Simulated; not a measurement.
**MgBr+ (triplet): one geometry, many settings at distance Br1–Mg2 = 4.559 Å**

Aim: run MgBr+ (triplet) at one geometry under a spread of methods and options, and see what each costs and gives.

The runs use an electronic-structure code, Gaussian basis; the settings change from run to run.

47 further runs of the same task are left out: 22 for a known fault of the program, 2 for a mislabelled method, 19 that didn't finish, 4 set aside as unsound or not needed.

## Step 1: What is computed

The geometry derives from a PBE0/def2-TZVP stationary point (not a proven minimum). One bond is set to the value named and the two fragments are kept rigid. No spin-orbit coupling is included. The filled d shell of Br may be among the frozen orbitals whatever the setting's name suggests; the logs give the count.

2 atoms, charge 1, spin multiplicity 3.

Atoms are counted from 1 here; the program's logs count them from 0.

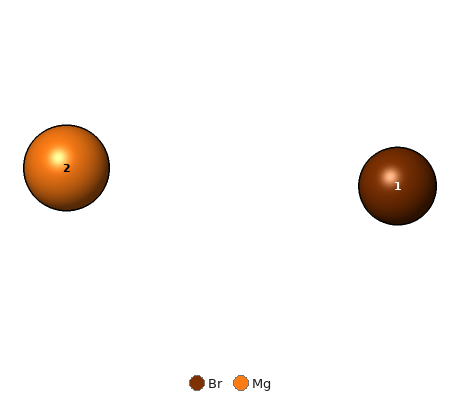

The geometry (bromine brown, magnesium orange); atoms are numbered from 1 in the order of the file.

## Step 2: MP2 on UHF/cc-pVDZ

Input file in.yaml:

```yaml
crystal:
  periodic: [false, false, false]
  atoms:
    - {symbol: Br, position_ang: [0.000000, 0.000000, 0.000000]}
    - {symbol: Mg, position_ang: [0.000000, 0.000000, 4.559000]}
basis:
  gaussian: {orbitals: cc-pVDZ}
total_charge: 1
magnetization: {spin_polarized: true, initial_magnetization: 2}
correlation: {method: mp2, electrons: outside_noble_gas}
output: {forces: true}
```

Launch:

```
$ dft run in.yaml --threads 1 --pin off --events-out ev --progress --plain --max-ram 2393MiB
```

The log of the run:

```text
Functional definition: HF
  name "HF"
  cite "Fock, Z. Phys. 61, 126 (1930) doi:10.1007/BF01340294"
  parent pbe
  exchange = exact_x
  correlation = 0
479 factors; integrals over basis functions are off by at most 2.3e-4 eV
mean field evaluation 1: about -75422.0315 eV, gradient 1.0e1 eV
mean field evaluation 2: about -75422.0359 eV, gradient 1.0e1 eV
mean field evaluation 4: about -75422.7982 eV, gradient 7.6e-1 eV
mean field evaluation 8: about -75422.8096 eV, gradient 1.6e-3 eV
mean field evaluation 16: about -75422.8096 eV, gradient 1.8e-3 eV
mean field evaluation 32: about -75422.8096 eV, gradient 1.8e-3 eV
mean field evaluation 64: about -75421.9703 eV, gradient 7.7e0 eV
mean field -75422.80961696 eV, -2771.7371300066 hartree, gradient 4.6e-6 eV, S^2 2.005771; 10 other end points of the search recorded, 0 dependent functions left out
19 core orbitals not correlated: weight in the atoms' cores, before any rotation towards them, 1.000 or more for the frozen orbitals, at most 0.000 for the correlated occupied ones
reference -75422.80961696 eV, -2771.7371300066 hartree; 5, 3 occupied and 21, 23 virtual orbitals, 479 factors
second order -2.52799070 eV of doubles, -0.00000000 eV of singles
the calculation of the forces begins
mean field evaluation 96: about -75422.8084 eV, gradient 1.5e-2 eV
Total energy: -75425.33760766 eV, -2771.8300319515 hartree
Atom 0 at     0.000000     0.000000     0.000000 Å, force     0.000000     0.000000     0.104331 eV/Å
Atom 1 at     0.000000     0.000000     4.559000 Å, force    -0.000000    -0.000000    -0.104331 eV/Å
Dipole moment:    -0.000000     0.000000     3.236338 e Å
```

It took 9.5 s on 1 thread of Intel Xeon at 2.50GHz, shared host.

From the report: ⟨S²⟩ of the determinant 2.006 (pure triplet: 2.00).

## Step 3: MP2 on UHF/def2-SVP

Input file in.yaml:

```yaml
crystal:
  periodic: [false, false, false]
  atoms:
    - {symbol: Br, position_ang: [0.000000, 0.000000, 0.000000]}
    - {symbol: Mg, position_ang: [0.000000, 0.000000, 4.559000]}
basis:
  gaussian: {orbitals: def2-SVP}
total_charge: 1
magnetization: {spin_polarized: true, initial_magnetization: 2}
correlation: {method: mp2, electrons: valence}
```

Same command.

The log of the run, cut to the lines that bear on the results:

```text
Functional definition: HF
  name "HF"
  cite "Fock, Z. Phys. 61, 126 (1930) doi:10.1007/BF01340294"
  parent pbe
[...]
450 factors; integrals over basis functions are off by at most 3.1e-4 eV
[...]
mean field -75413.08146826 eV, -2771.3796271359 hartree, gradient 1.6e-6 eV, S^2 2.006105; 8 other end points of the search recorded, 0 dependent functions left out
10 core orbitals not correlated: weight in the atoms' cores, before any rotation towards them, 1.000 or more for the frozen orbitals, at most 0.000 for the correlated occupied ones
reference -75413.08146826 eV, -2771.3796271359 hartree; 14, 12 occupied and 26, 28 virtual orbitals, 450 factors
second order -5.79542783 eV of doubles, -0.00000000 eV of singles
Total energy: -75418.87689609 eV, -2771.5926051805 hartree
```

It took 6 s on 1 thread of Intel Xeon at 2.50GHz, shared host.

From the report: ⟨S²⟩ of the determinant 2.006 (pure triplet: 2.00).

## Step 4: MP2 on ROHF/cc-pVDZ

Input file in.yaml:

```yaml
crystal:
  periodic: [false, false, false]
  atoms:
    - {symbol: Br, position_ang: [0.000000, 0.000000, 0.000000]}
    - {symbol: Mg, position_ang: [0.000000, 0.000000, 4.559000]}
basis:
  gaussian: {orbitals: cc-pVDZ}
total_charge: 1
magnetization: {spin_polarized: false, initial_magnetization: 2}
correlation: {method: mp2, electrons: outside_noble_gas}
```

Launched as before.

The log of the run, cut to the lines that bear on the results:

```text
Functional definition: HF
  name "HF"
  cite "Fock, Z. Phys. 61, 126 (1930) doi:10.1007/BF01340294"
  parent pbe
[...]
479 factors; integrals over basis functions are off by at most 2.3e-4 eV
[...]
mean field -75422.71321323 eV, -2771.7335872351 hartree, gradient 2.9e-6 eV, S^2 2.000000; 8 other end points of the search recorded, 0 dependent functions left out
[...]
19 core orbitals not correlated: weight in the atoms' cores, before any rotation towards them, 1.000 or more for the frozen orbitals, at most 0.000 for the correlated occupied ones
reference -75422.71321323 eV, -2771.7335872351 hartree; 5, 3 occupied and 21, 23 virtual orbitals, 479 factors
second order -2.57155424 eV of doubles, -0.06484474 eV of singles
Total energy: -75425.34961222 eV, -2771.8304731109 hartree
```

Wall time 9.5 s (1 thread of Intel Xeon at 2.50GHz, shared host).

## Step 5: CCSD on UHF/pcseg-2

Input file in.yaml:

```yaml
crystal:
  periodic: [false, false, false]
  atoms:
    - {symbol: Br, position_ang: [0.000000, 0.000000, 0.000000]}
    - {symbol: Mg, position_ang: [0.000000, 0.000000, 4.559000]}
basis:
  gaussian: {orbitals: pcseg-2}
total_charge: 1
magnetization: {spin_polarized: true, initial_magnetization: 2}
correlation: {method: ccsd, electrons: outside_noble_gas}
accuracy: high
scf: {lower_state_search: off}
```

The command is unchanged.

The log of the run, cut to the lines that bear on the results:

```text
Functional definition: HF
  name "HF"
  cite "Fock, Z. Phys. 61, 126 (1930) doi:10.1007/BF01340294"
  parent pbe
[...]
761 factors; integrals over basis functions are off by at most 8.2e-9 eV
[...]
mean field -75424.03482453 eV, -2771.7821555544 hartree, gradient 1.7e-8 eV, S^2 2.008867; 0 other end points of the search recorded, 0 dependent functions left out
19 core orbitals not correlated: weight in the atoms' cores, before any rotation towards them, 1.000 or more for the frozen orbitals, at most 0.000 for the correlated occupied ones
reference -75424.03482453 eV, -2771.7821555544 hartree; 5, 3 occupied and 38, 40 virtual orbitals, 761 factors
second order -3.62145254 eV of doubles, -0.00000000 eV of singles
cycle   1  -4.04078580 eV  change   -4.2e-1 eV  update   3.8e-2
[...]
cycle  21  -4.15870241 eV  change   1.8e-10 eV  update  7.7e-10
Total energy: -75428.19352694 eV, -2771.9349850492 hartree
Checks for a lower state left out: stability, starts, cluster_reference, orbital_swaps, neighbouring_geometries, increment
```

It took 6.5 s on 1 thread of Intel Xeon at 2.50GHz, shared host.

From the report: ⟨S²⟩ of the determinant 2.009 (pure triplet: 2.00); correlation -4.1587 eV; T1 0.006; largest double amplitude 0.05.

## Step 6: CCSD on ROHF/def2-SVP

Input file in.yaml:

```yaml
crystal:
  periodic: [false, false, false]
  atoms:
    - {symbol: Br, position_ang: [0.000000, 0.000000, 0.000000]}
    - {symbol: Mg, position_ang: [0.000000, 0.000000, 4.559000]}
basis:
  gaussian: {orbitals: def2-SVP}
total_charge: 1
magnetization: {spin_polarized: false, initial_magnetization: 2}
correlation: {method: ccsd, electrons: valence, diis_vectors: 2}
output: {forces: true}
```

Launched as before.

The log of the run, cut to the lines that bear on the results:

```text
Functional definition: HF
  name "HF"
  cite "Fock, Z. Phys. 61, 126 (1930) doi:10.1007/BF01340294"
  parent pbe
[...]
450 factors; integrals over basis functions are off by at most 3.1e-4 eV
[...]
mean field -75412.98133754 eV, -2771.3759474000 hartree, gradient 4.7e-6 eV, S^2 2.000000; 8 other end points of the search recorded, 0 dependent functions left out
[...]
determinant -75412.98133754 eV, -2771.3759474000 hartree, with singles and doubles -75419.05857730 eV, -2771.5992818419 hartree
determinant -75412.80642653 eV, -2771.3695195387 hartree, with singles and doubles -75418.88213018 eV, -2771.5927975296 hartree
determinant -75412.98133754 eV, -2771.3759474000 hartree, with singles and doubles -75419.05838499 eV, -2771.5992747744 hartree
determinant -75412.80642653 eV, -2771.3695195387 hartree, with singles and doubles -75418.88206697 eV, -2771.5927952068 hartree
10 core orbitals not correlated: weight in the atoms' cores, before any rotation towards them, 1.000 or more for the frozen orbitals, at most 0.000 for the correlated occupied ones
reference -75412.98133754 eV, -2771.3759474000 hartree; 14, 12 occupied and 26, 28 virtual orbitals, 450 factors
second order -5.84291024 eV of doubles, -0.06989604 eV of singles
cycle   1  -6.07704365 eV  change    3.8e-6 eV  update   2.2e-6
[...]
cycle   6  -6.07704336 eV  change   -6.4e-8 eV  update   5.4e-8
[...]
Total energy: -75419.05838090 eV, -2771.5992746243 hartree
Atom 0 at     0.000000     0.000000     0.000000 Å, force     0.000000    -0.000000     0.140165 eV/Å
Atom 1 at     0.000000     0.000000     4.559000 Å, force     0.000000    -0.000000    -0.140165 eV/Å
Dipole moment:     0.000000    -0.000000     3.204393 e Å
```

Run time: 29 s. Hardware: 1 thread of Intel Xeon at 2.50GHz, shared host.

From the report: correlation -6.0770 eV; T1 0.007; largest double amplitude 0.05.

## Step 7: MP2 on ROHF/cc-pVDZ

Input file in.yaml:

```yaml
crystal:
  periodic: [false, false, false]
  atoms:
    - {symbol: Br, position_ang: [0.000000, 0.000000, 0.000000]}
    - {symbol: Mg, position_ang: [0.000000, 0.000000, 4.559000]}
basis:
  gaussian: {orbitals: cc-pVDZ}
total_charge: 1
magnetization: {spin_polarized: false, initial_magnetization: 2}
correlation: {method: mp2, electrons: valence}
accuracy: high
```

Launched as before.

The log of the run, cut to the lines that bear on the results:

```text
Functional definition: HF
  name "HF"
  cite "Fock, Z. Phys. 61, 126 (1930) doi:10.1007/BF01340294"
  parent pbe
[...]
782 factors; integrals over basis functions are off by at most 4.6e-9 eV
[...]
mean field -75422.71324013 eV, -2771.7335882237 hartree, gradient 3.7e-8 eV, S^2 2.000000; 8 other end points of the search recorded, 0 dependent functions left out
[...]
10 core orbitals not correlated: weight in the atoms' cores, before any rotation towards them, 1.000 or more for the frozen orbitals, at most 0.000 for the correlated occupied ones
reference -75422.71324013 eV, -2771.7335882237 hartree; 14, 12 occupied and 21, 23 virtual orbitals, 782 factors
second order -2.99085278 eV of doubles, -0.06813095 eV of singles
Total energy: -75425.77222386 eV, -2771.8460038023 hartree
```

It took 13 s on 1 thread of Intel Xeon at 2.50GHz, shared host.

## Step 8: MRCISD+Q(2,8)/cc-pVDZ

Input file in.yaml:

```yaml
crystal:
  periodic: [false, false, false]
  atoms:
    - {symbol: Br, position_ang: [0.000000, 0.000000, 0.000000]}
    - {symbol: Mg, position_ang: [0.000000, 0.000000, 4.559000]}
basis:
  gaussian: {orbitals: cc-pVDZ, point_charges: [{charge: -1.00, position_ang: [2.931, -0.768, -0.911]}]}
total_charge: 1
magnetization: {spin_polarized: false, initial_magnetization: 2}
correlation: {method: fic_mrcisd_q, electrons: outside_noble_gas, active_space: {window: {electrons: 2, orbitals: 8}}}
```

The command is unchanged.

The log of the run, cut to the lines that bear on the results:

```text
Functional definition: HF
  name "HF"
  cite "Fock, Z. Phys. 61, 126 (1930) doi:10.1007/BF01340294"
  parent pbe
[...]
479 factors; integrals over basis functions are off by at most 2.3e-4 eV
[...]
mean field -75425.48189973 eV, -2771.8353345870 hartree, gradient 1.7e-6 eV, S^2 2.000000; 8 other end points of the search recorded, 0 dependent functions left out
reference -75425.48189973 eV, -2771.8353345870 hartree; 24, 22 occupied and 21, 23 virtual orbitals, 479 factors
state -75425.48368929 eV, -2771.8354003522 hartree
contracted CI cycle   1: correlation 0.00000000 eV, 0.0000000000 hartree, residual 1.32e1 eV
contracted CI cycle   2: correlation -2.75920152 eV, -0.1013987856 hartree, residual 2.71e0 eV
contracted CI cycle   3: correlation -2.90276746 eV, -0.1066747367 hartree, residual 6.44e-1 eV
contracted CI cycle   4: correlation -2.91202616 eV, -0.1070149876 hartree, residual 1.76e-1 eV
contracted CI cycle   5: correlation -2.91300962 eV, -0.1070511290 hartree, residual 8.15e-2 eV
contracted CI cycle   6: correlation -2.91326583 eV, -0.1070605446 hartree, residual 4.59e-2 eV
contracted CI cycle   7: correlation -2.91333132 eV, -0.1070629512 hartree, residual 1.97e-2 eV
contracted CI cycle   8: correlation -2.91334084 eV, -0.1070633010 hartree, residual 6.27e-3 eV
contracted CI cycle   9: correlation -2.91334184 eV, -0.1070633379 hartree, residual 2.04e-3 eV
contracted CI cycle  10: correlation -2.91334197 eV, -0.1070633428 hartree, residual 9.22e-4 eV
state -75425.48368929 eV, -2771.8354003522 hartree; corrected -75428.54643139 eV, -2771.9479540487 hartree
WARN: 6 active orbitals are nearly empty or full. The corrections depend on them more than the energy does, and are more stable in an active space without them
Total energy: -75428.54643139 eV, -2771.9479540487 hartree
```

Run time: 58 s. Hardware: 1 thread of Intel Xeon at 2.50GHz, shared host; peak memory 0.28 GiB.

From the report: 64 determinants; active occupations 1.00, 1.00, 0.00, 0.00, 0.00, 0.00, 0.00, 0.00. The report marks this result as in doubt.

## Step 9: CASSCF(2,6)/cc-pVDZ

Input file in.yaml:

```yaml
crystal:
  periodic: [false, false, false]
  atoms:
    - {symbol: Br, position_ang: [0.000000, 0.000000, 0.000000]}
    - {symbol: Mg, position_ang: [0.000000, 0.000000, 4.559000]}
basis:
  gaussian: {orbitals: cc-pVDZ}
total_charge: 1
magnetization: {spin_polarized: false, initial_magnetization: 2}
correlation: {active_space: {window: {electrons: 2, orbitals: 6}, states: [{multiplicity: 3, weights: [1, 0.5]}]}}
output: {forces: true}
```

Launched as before.

The log of the run, cut to the lines that bear on the results:

```text
Functional definition: HF
  name "HF"
  cite "Fock, Z. Phys. 61, 126 (1930) doi:10.1007/BF01340294"
  parent pbe
[...]
793 factors; integrals over basis functions are off by at most 1.2e-7 eV
[...]
mean field -75422.71324010 eV, -2771.7335882223 hartree, gradient 1.4e-6 eV, S^2 2.000000; 8 other end points of the search recorded, 0 dependent functions left out
reference -75422.71324010 eV, -2771.7335882223 hartree; 24, 22 occupied and 21, 23 virtual orbitals, 793 factors
state -75422.71404747 eV, -2771.7336178929 hartree
state -75418.47069764 eV, -2771.5776776626 hartree
[...]
Total energy: -75421.29959753 eV, -2771.6816378161 hartree
Atom 0 at     0.000000     0.000000     0.000000 Å, force    -0.000000     0.000000     0.110082 eV/Å
Atom 1 at     0.000000     0.000000     4.559000 Å, force     0.000000    -0.000000    -0.110082 eV/Å
Dipole moment:     0.000000     0.000000     3.243435 e Å
```

Wall time 98 s (1 thread of Intel Xeon at 2.50GHz, shared host).

From the report: 36 determinants; active occupations (of the averaged states) 1.00, 0.67, 0.33, 0.00, 0.00, 0.00.

## Step 10: BCCD(T) on ROHF/6-31G

Input file in.yaml:

```yaml
crystal:
  periodic: [false, false, false]
  atoms:
    - {symbol: Br, position_ang: [0.000000, 0.000000, 0.000000]}
    - {symbol: Mg, position_ang: [0.000000, 0.000000, 4.559000]}
basis:
  gaussian: {orbitals: 6-31G}
total_charge: 1
magnetization: {spin_polarized: false, initial_magnetization: 2}
correlation: {method: bccd_t, electrons: all}
output: {forces: true}
```

The command is unchanged.

The log of the run, cut to the lines that bear on the results:

```text
Functional definition: HF
  name "HF"
  cite "Fock, Z. Phys. 61, 126 (1930) doi:10.1007/BF01340294"
  parent pbe
[...]
391 factors; integrals over basis functions are off by at most 7.6e-4 eV
[...]
mean field -75413.47162159 eV, -2771.3939650063 hartree, gradient 2.0e-6 eV, S^2 2.000000; 8 other end points of the search recorded, 0 dependent functions left out
[...]
determinant -75413.47162159 eV, -2771.3939650063 hartree, with singles and doubles -75419.03366288 eV, -2771.5983662536 hartree
determinant -75413.31955964 eV, -2771.3883768330 hartree, with singles and doubles -75418.87310782 eV, -2771.5924659640 hartree
determinant -75413.47162159 eV, -2771.3939650063 hartree, with singles and doubles -75419.03985419 eV, -2771.5985937800 hartree
determinant -75413.31955964 eV, -2771.3883768330 hartree, with singles and doubles -75418.87704754 eV, -2771.5926107461 hartree
reference -75413.47162159 eV, -2771.3939650063 hartree; 24, 22 occupied and 18, 20 virtual orbitals, 391 factors
second order -5.81494360 eV of doubles, -0.01069164 eV of singles
cycle   1  -5.56318620 eV  change    5.0e-3 eV  update   3.6e-3
[...]
cycle  11  -5.56034968 eV  change   -2.2e-7 eV  update   6.5e-8
perturbative correction -0.05549748 eV, -0.0020394949 hartree
[...]
Total energy: -75419.08746874 eV, -2771.6003435828 hartree
Atom 0 at     0.000000     0.000000     0.000000 Å, force    -0.000000     0.000000     0.081129 eV/Å
Atom 1 at     0.000000     0.000000     4.559000 Å, force     0.000000    -0.000000    -0.081129 eV/Å
Dipole moment:    -0.000000     0.000000     3.269886 e Å
```

Run time: 98 s. Hardware: 1 thread of Intel Xeon at 2.50GHz, shared host; peak memory 0.38 GiB.

From the report: correlation -5.6158 eV; largest double amplitude 0.04.

## Step 11: All runs side by side

Where basis and cores are those of an earlier UCCSDT(Q)/cc-pVDZ run (-75425.7596 eV), and the state is the same kind, the miss against it is given. † marks a result that the program doubts.

```tsv
level	correlated	functions	energy (eV)	from UCCSDT(Q) (meV)	time
MP2 on UHF/cc-pVDZ	outside noble gas	45	-75425.3376	422.0	9.5 s
MP2 on UHF/def2-SVP	valence	50	-75418.8769		6 s
MP2 on ROHF/cc-pVDZ	outside noble gas	45	-75425.3496	410.0	9.5 s
CCSD on UHF/pcseg-2	outside noble gas	62	-75428.1935		6.5 s
CCSD on ROHF/def2-SVP	valence	50	-75419.0584		29 s
MP2 on ROHF/cc-pVDZ	valence	45	-75425.7722		13 s
MRCISD+Q(2,8)/cc-pVDZ (beside a point charge) †	outside noble gas	45	-75428.5464		58 s
CASSCF(2,6)/cc-pVDZ (mean of several states)		45	-75421.2996		98 s
BCCD(T) on ROHF/6-31G	all	42	-75419.0875		98 s
```

## Step 12: Outcome

```
quantity                                               value
    runs                                                   9
quickest                            MP2 on UHF/def2-SVP, 6 s
 slowest  CASSCF(2,6)/cc-pVDZ (mean of several states), 98 s
```

Total energies in different bases, with other cores or another treatment of relativity can't be set against each other. CASSCF(2,6)/cc-pVDZ (mean of several states) took 16 times as long as MP2 on UHF/def2-SVP; the jobs differ in more than the method. Among the correlated runs with a miss given, it spans +410 to +422 meV.
